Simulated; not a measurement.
# Reflectivity of ZnSe

Stilleite (ZnSe) in the cubic space group F4̄3m, a = 5.668 Å. The run used PBE, from independent transitions between the bands, on a mesh of 12 × 12 × 12 k-points, with Gaussian lines of 0.25 eV full width. The curve follows from the dielectric function.

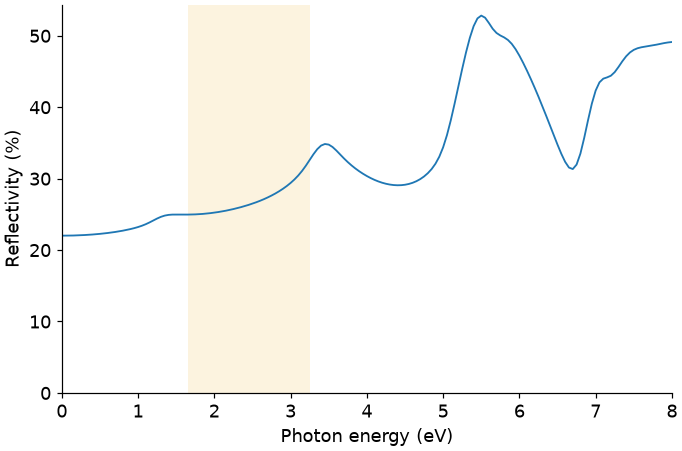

At normal incidence a surface in air reflects 22.0 % of light far below the gap, as long as the ions hold still. In the range shown reflectivity peaks at 5.5 eV with 53 %. Visible light is shaded.

Weak waves in the curves can still stem from the k-mesh. The attraction between electron and hole is left out; it would move strength to lower energies. Local fields are left out too. Since PBE tends to underestimate gaps, a measured spectrum probably starts at higher energy, and what the run absorbs below the true gap is an error of the functional.

Values given without a source come from calculations.

Measured cost: 9 s on 4 threads of Intel Xeon Platinum 8488C (Sapphire Rapids), shared host (SCF and optical response, PBE, ZnSe, 2 atoms, k-mesh 7×7×7, cutoff 420 eV, dense mesh 12×12×12).
